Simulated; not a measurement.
# Cu₂O: zone-centre modes as displacements

Cuprite (Cu₂O) in the cubic space group Pn3̄m. The arrows show how the atoms move in one of the vibrations at the zone centre; half a period later all arrows turn round. Modes computed with LDA by linear response (a plane-wave cutoff of 420 eV and 6 × 6 × 6 k-points), at the computed lattice constants.

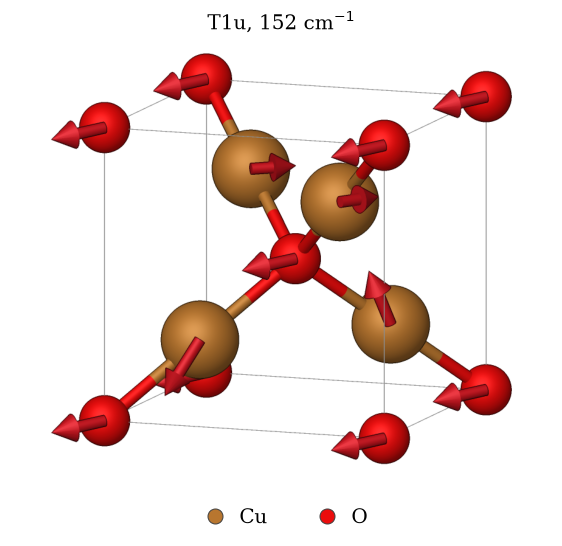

The T1u mode at 152 cm⁻¹ is threefold, so the motion can also point elsewhere; in it Cu has 88 % of the kinetic energy. It absorbs infrared light.

Run time: 34 s on 8 threads of Arm Neoverse V2, shared host (DFPT phonons, LDA, Cu2O, 6 atoms, k-mesh 6×6×6, cutoff 420 eV).
